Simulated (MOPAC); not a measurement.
# C4H7N (SMILES CC(C)C#N) at PM6

Aim: the adiabatic ionisation energy of C4H7N at PM6, from 2 runs. 

The calculation is run with MOPAC 23.2.5.

16 further runs of the same task are left out: 16 set aside as unsound or not needed.

**Measured values to compare with.**

From CRC Handbook of Chemistry and Physics, for the gas at 298.15 K: heat of formation 5.6 kcal/mol.

How close the calculation comes is told below.

### 1 The structure to begin with

C4H7N: 12 atoms, total charge 0, spin state singlet. As SMILES, `CC(C)C#N`. All atoms were displaced at random from a relaxed shape. The run starts from this shape.

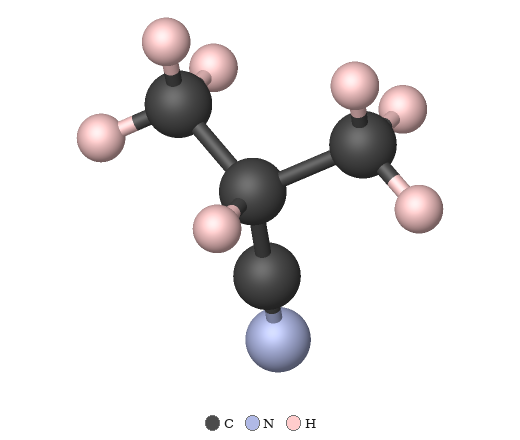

Viewed from a chosen angle; carbon dark grey, nitrogen light blue, hydrogen pink.

### 2 A geometry optimisation at PM6

Contents of run.mop:

```
PM6 EF PRECISE GRADIENTS CHARGE=0 CYCLES=300 DISP GNORM=0.05 AUX(PRECISION=9) THREADS=1
job C4H7N

C     -1.243218    -0.402327     0.289354
C      0.065713     0.395364     0.239308
C      1.248097    -0.511721    -0.010593
C     -0.021202     1.422318    -0.767421
N     -0.073191     2.193795    -1.593183
H     -2.126647     0.265351     0.462222
H     -1.415242    -0.892615    -0.693912
H     -1.228554    -1.122206     1.075199
H      0.185712     0.901413     1.207601
H      2.160574     0.058286    -0.025984
H      1.131691    -1.004674    -0.967353
H      1.322239    -1.265574     0.778124
```

On the command line:

```console
mopac run.mop
```

run.out:

```text
MOPAC v23.2.5
PM6 CALCULATION RESULTS
[...]
 *  GNORM      - EXIT WHEN GRADIENT NORM DROPS BELOW 0.050
[...]
           Empirical Formula: C4 H7 N  =    12 atoms
      MOLECULAR POINT GROUP   :   Cs
[...]
 CYCLE:     1 TIME:   0.008 TIME LEFT:  2.00D  GRAD.:   103.904 HEAT:  13.12038
[...]
 CYCLE:    28 TIME:   0.000 TIME LEFT:  2.00D  GRAD.:     0.037 HEAT:  9.997351
[...]
     SCF FIELD WAS ACHIEVED
[...]
                              SUM =          9.99735 KCAL/MOL = FINAL HEAT OF FORMATION
          TOTAL ENERGY            =       -764.41055 EV
          ELECTRONIC ENERGY       =      -2837.54316 EV
          CORE-CORE REPULSION     =       2073.13261 EV
          COSMO AREA              =        119.86 SQUARE ANGSTROMS
          COSMO VOLUME            =        106.09 CUBIC ANGSTROMS
          GRADIENT NORM           =          0.03721          =       0.01074 PER ATOM
          IONIZATION POTENTIAL    =         12.100275 EV
          HOMO LUMO ENERGIES (EV) =        -12.100  1.365
          NO. OF FILLED LEVELS    =         14
          MOLECULAR WEIGHT        =         69.1060         POINT GROUP:  Cs
[...]
                             CARTESIAN COORDINATES
   1    C       -1.260427225    -0.398423177     0.287124316
   2    C        0.052452630     0.390564314     0.252065441
   3    C        1.258167065    -0.518936912    -0.005715395
   4    C       -0.019294578     1.422707844    -0.790326907
   5    N       -0.075385096     2.235668527    -1.608680431
   6    H       -2.121526073     0.256607187     0.469560984
   7    H       -1.446222341    -0.924084633    -0.658273338
   8    H       -1.245537785    -1.153539256     1.081824975
   9    H        0.192342108     0.908930241     1.242141827
  10    H        2.196559510     0.049220993    -0.025945478
  11    H        1.175459175    -1.044465418    -0.965710092
  12    H        1.350713920    -1.282129891     0.775962806
[...]
              NET ATOMIC CHARGES AND DIPOLE CONTRIBUTIONS
  ATOM NO.   TYPE          CHARGE      No. of ELECS.   s-Pop       p-Pop
    1          C          -0.489379        4.4894     1.08731     3.40207
    2          C           0.031470        3.9685     1.06656     2.90197
    3          C          -0.489382        4.4894     1.08731     3.40208
    4          C           0.040779        3.9592     1.15273     2.80649
    5          N          -0.219960        5.2200     1.80908     3.41088
    6          H           0.162568        0.8374     0.83743
    7          H           0.165739        0.8343     0.83426
    8          H           0.162064        0.8379     0.83794
    9          H           0.145727        0.8543     0.85427
   10          H           0.162525        0.8375     0.83747
   11          H           0.165740        0.8343     0.83426
   12          H           0.162108        0.8379     0.83789
 DIPOLE           X         Y         Z       TOTAL
 POINT-CHG.     0.148    -2.456     2.291     3.362
 HYBRID         0.011    -0.389     0.258     0.467
 SUM            0.160    -2.845     2.549     3.823
[...]
 * JOB ENDED NORMALLY *
[...]
```

It took 0.1 s on 1 thread of Arm Neoverse V1, shared host.

The path in brief:

```csv
step,energy from the first frame kept (eV),largest force (eV/Å)
0,0.0000,3.3259
2,-0.0926,0.6524
4,-0.1246,0.4088
6,-0.1307,0.4193
8,-0.1329,0.2692
10,-0.1341,0.1482
12,-0.1344,0.1581
14,-0.1351,0.0302
16,-0.1352,0.0194
18,-0.1354,0.0166
20,-0.1354,0.0067
22,-0.1354,0.0072
24,-0.1354,0.0036
26,-0.1354,0.0016
27,-0.1354,0.0007
```

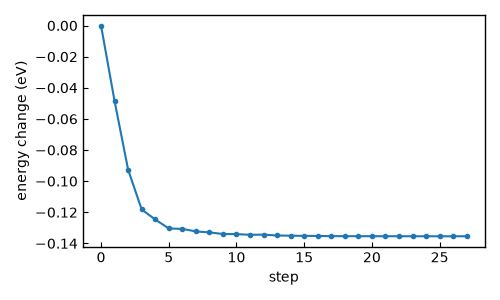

Energy along the run.

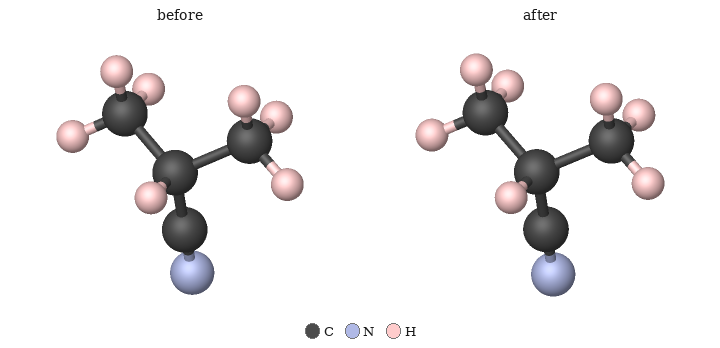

Before and after, at one scale.

After the run. Bond lengths: C1–C2 1.532 Å, C2–C3 1.532 Å, C2–C4 1.469 Å, C4–N5 1.155 Å, C1–H6 1.097 Å, C1–H7 1.098 Å, C1–H8 1.096 Å, C2–H9 1.126 Å, C3–H10 1.097 Å, C3–H11 1.098 Å, C3–H12 1.096 Å. Some angles: C1–C2–C3 111.9°, C1–C2–C4 109.7°, C3–C2–C4 109.6°, C2–C4–N5 179.9°, C1–C2–H9 108.9°, C3–C2–H9 108.9°, C4–C2–H9 107.9°, C2–C1–H6 111.6°, C2–C1–H7 111.8°, C2–C1–H8 111.1°.

### 3 The doublet cation: a geometry optimisation at PM6

Contents of run.mop:

```
PM6 DOUBLET UHF GNORM=0.05 CYCLES=300 CHARGE=1 DISP AUX(PRECISION=6) T=10M THREADS=1
C4H7N

C     -1.260427 1    -0.398423 1     0.287124 1
C      0.052453 1     0.390564 1     0.252065 1
C      1.258167 1    -0.518937 1    -0.005715 1
C     -0.019295 1     1.422708 1    -0.790327 1
N     -0.075385 1     2.235669 1    -1.608680 1
H     -2.121526 1     0.256607 1     0.469561 1
H     -1.446222 1    -0.924085 1    -0.658273 1
H     -1.245538 1    -1.153539 1     1.081825 1
H      0.192342 1     0.908930 1     1.242142 1
H      2.196560 1     0.049221 1    -0.025945 1
H      1.175459 1    -1.044465 1    -0.965710 1
H      1.350714 1    -1.282130 1     0.775963 1
```

On the command line:

```console
mopac run.mop
```

run.out:

```text
MOPAC v23.2.5
PM6 CALCULATION RESULTS
[...]
 *  GNORM      - EXIT WHEN GRADIENT NORM DROPS BELOW 0.050
[...]
           Empirical Formula: C4 H7 N  =    12 atoms
      MOLECULAR POINT GROUP   :   Cs
[...]
 CYCLE:     1 TIME:   0.008 TIME LEFT: 10.00M  GRAD.:   175.816 HEAT:  281.8811
[...]
 CYCLE:    59 TIME:   0.000 TIME LEFT: 10.00M  GRAD.:     0.045 HEAT:  264.3334
[...]
     SCF FIELD WAS ACHIEVED
[...]
                              SUM =        264.33341 KCAL/MOL = FINAL HEAT OF FORMATION
          TOTAL ENERGY            =       -753.38150 EV
          ELECTRONIC ENERGY       =      -2813.48018 EV
          CORE-CORE REPULSION     =       2060.09868 EV
          COSMO AREA              =        120.79 SQUARE ANGSTROMS
          COSMO VOLUME            =        106.48 CUBIC ANGSTROMS
          GRADIENT NORM           =          0.04462          =       0.01288 PER ATOM
          IONIZATION POTENTIAL    =         17.376676 EV
          ALPHA SOMO LUMO (EV)    =        -17.377 -4.965
          BETA  SOMO LUMO (EV)    =        -17.500 -9.584
          NO. OF ALPHA ELECTRONS  =         14
          NO. OF BETA  ELECTRONS  =         13
          MOLECULAR WEIGHT        =         69.1060         POINT GROUP:  Cs
[...]
                             CARTESIAN COORDINATES
   1    C       -1.271706924    -0.372715232     0.353011699
   2    C        0.020869127     0.265645785     0.030535295
   3    C        1.286543915    -0.495199383     0.055474982
   4    C       -0.026614050     1.410388348    -0.849475609
   5    N       -0.068426967     2.308148360    -1.578144835
   6    H       -2.114890909     0.310398224     0.605084730
   7    H       -1.679548287    -0.872659245    -0.579828439
   8    H       -1.239728026    -1.182867373     1.107687340
   9    H        0.184107801     0.810881373     1.235591310
  10    H        2.225214478     0.102785547     0.108110516
  11    H        1.426769424    -1.014379757    -0.942953673
  12    H        1.349201797    -1.310745744     0.802282184
[...]
              NET ATOMIC CHARGES AND DIPOLE CONTRIBUTIONS
  ATOM NO.   TYPE          CHARGE      No. of ELECS.   s-Pop       p-Pop
    1          C          -0.565001        4.5650     1.10119     3.46381
    2          C           0.273927        3.7261     1.09097     2.63510
    3          C          -0.565334        4.5653     1.10104     3.46429
    4          C          -0.126211        4.1262     1.13241     2.99380
    5          N           0.086491        4.9135     1.80094     3.11257
    6          H           0.243266        0.7567     0.75673
    7          H           0.282007        0.7180     0.71799
    8          H           0.231498        0.7685     0.76850
    9          H           0.382911        0.6171     0.61709
   10          H           0.243438        0.7566     0.75656
   11          H           0.281646        0.7184     0.71835
   12          H           0.231363        0.7686     0.76864
 DIPOLE           X         Y         Z       TOTAL
 POINT-CHG.     0.267    -3.243     3.674     4.908
 HYBRID         0.020    -0.409     0.339     0.531
 SUM            0.287    -3.652     4.013     5.434
[...]
                    (S**2)  =    0.761388
[...]
 * JOB ENDED NORMALLY *
[...]
```

Run time: 0.2 s. Hardware: 1 thread of Arm Neoverse V1, shared host.

The path in brief:

```csv
step,energy from the first frame kept (eV),largest force (eV/Å)
0,0.0000,6.0159
3,-0.5779,2.2387
6,-0.6857,1.0724
9,-0.7294,0.2124
12,-0.7505,0.2568
15,-0.7547,0.0622
18,-0.7566,0.0911
21,-0.7577,0.0558
24,-0.7585,0.0248
27,-0.7591,0.0631
30,-0.7597,0.0183
33,-0.7602,0.0512
36,-0.7607,0.0286
39,-0.7605,0.0418
42,-0.7609,0.0228
45,-0.7609,0.0032
48,-0.7609,0.0014
51,-0.7609,0.0016
54,-0.7609,0.0022
57,-0.7609,0.0015
58,-0.7609,0.0013
```

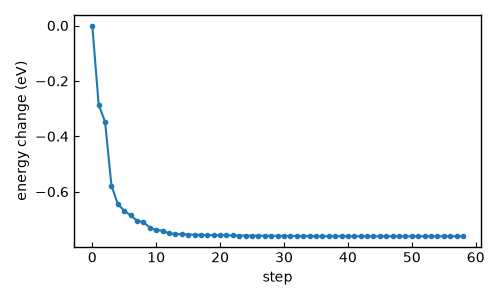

Energy along the run.

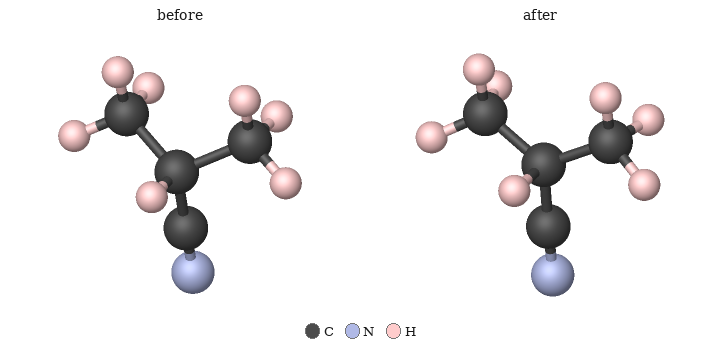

Before and after, at one scale.

After the run. Bond lengths: C1–C2 1.477 Å, C2–C3 1.477 Å, C2–C4 1.445 Å, C4–N5 1.157 Å, C1–H6 1.114 Å, C1–H7 1.134 Å, C1–H8 1.108 Å, C3–H10 1.114 Å, C3–H11 1.134 Å, C3–H12 1.108 Å. Some angles: C1–C2–C3 121.6°, C1–C2–C4 116.5°, C3–C2–C4 116.5°, C2–C4–N5 178.5°, C2–C1–H6 116.5°, C2–C1–H7 109.0°, C2–C1–H8 116.1°, C2–C3–H10 116.5°, C2–C3–H11 109.1°, C2–C3–H12 116.1°. A long bond or contact: C2–H9 1.333 Å.

### 4 What came out

Level: PM6.

| quantity | value |
| --- | --- |
| run 1, PM6: total energy at the end | -28.09157 Eh |
| run 1, PM6: dipole moment | 3.82 D |
| run 1, PM6: HOMO energy | -12.10 eV |
| run 1, PM6: LUMO energy | 1.36 eV |
| run 1, PM6: HOMO–LUMO gap | 13.46 eV |
| run 1, PM6: heat of formation | 10.0 kcal/mol |
| doublet cation: total energy at the end | -27.68626 Eh |
| doublet cation: HOMO energy (over α and β) | -17.38 eV |
| doublet cation: LUMO energy (over α and β) | -9.58 eV |
| doublet cation: heat of formation | 264.3 kcal/mol |
| doublet cation: ⟨S²⟩ | 0.761 |
| adiabatic ionisation energy (to the doublet cation, no zero-point term) | 11.029 eV |

In words: The adiabatic ionisation energy (to the doublet cation, no zero-point term) is 11.03 eV (1064 kJ/mol). The optimisation (run 1, PM6) took 27 steps and changed the energy by -0.135 eV. The measured heat of formation at 298 K is 5.6 kcal/mol (CRC Handbook of Chemistry and Physics); the method is off by +4.4 kcal/mol. The optimisation (doublet cation) took 58 steps and changed the energy by -0.761 eV.
